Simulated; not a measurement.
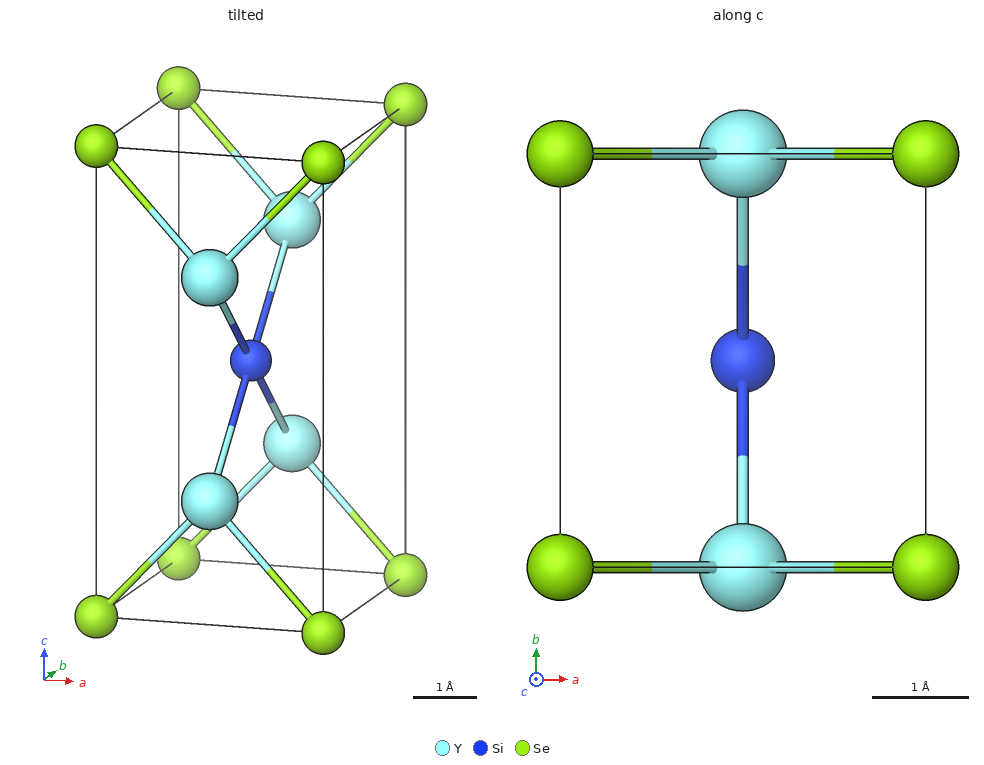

Drawn in the ball-and-stick manner and seen slightly off an axis and along the c axis. The outline marks the conventional unit cell. Cell: a = 3.82 Å, b = 4.32 Å, c = 7.75 Å, α = 90.00°, β = 90.00°, γ = 90.00°.

The structure comes from a structure type filled with these elements by a generator (whether the compound takes this form wasn't checked). Earlier steps of the study, as a rule a relaxation of our own, may have changed the cell and positions, so they can lie some per cent off the listed ones. It went into a calculation with the program.

**Summary of the structure:**

The stoichiometry is Y2SiSe. The atoms follow space group Pmmm (No. 47); the Bravais lattice is primitive orthorhombic. There are 4 atoms in the cell: 2 Y, 1 Si, 1 Se. Y is coordinated by two Si and two Se in a distorted tetrahedral arrangement (about 2.8 Å to Si, 2.8 Å to Se). The coordination shell of Si holds four Y in a distorted square planar arrangement at about 2.8 Å. The neighbours of Se are four Y in a square planar arrangement at about 2.8 Å. The bonds build a three-dimensional framework.

Method used: DFT PBE, scalar-relativistic, plane waves, PAW. It ran with plane-wave cutoff 420 eV, k-points on a 12×12×6 grid, Gaussian smearing of 0.1 eV, no spin polarisation.

**Classify it as metallic or gapped, with the value.**

A metal: bands cross the Fermi level.

**How are the electrons shared out in a Bader analysis?**

Y +1.57 e; Si -1.70 e; Se -1.44 e.

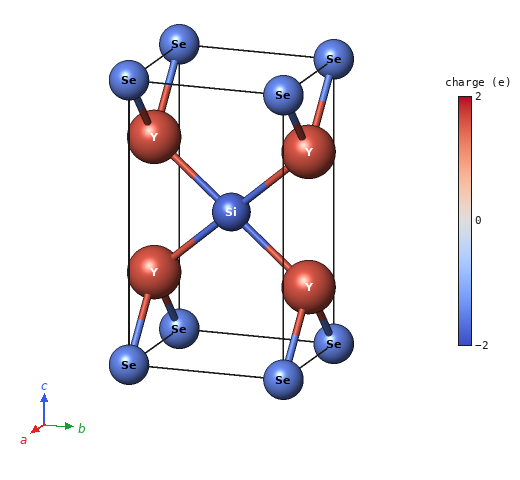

The atoms coloured by those charges. The run's cell of 4 atoms is drawn.

**Has the structure come to rest?**

Yes. All forces vanish to within 0.01 eV/Å. The pressure is 0.0 GPa, close to zero.

The PBE single point behind this (4 atoms in its input) needed 2.4 min on one thread of Intel Xeon Platinum 8375C (Ice Lake), with a peak memory of 1.1 GiB. The command was `dft run input.yaml --threads 1 --pin off --max-ram 2560MiB --backend cpu --events-out ev --progress --plain --runs-dir out`. The host was shared, and the program was a development build.
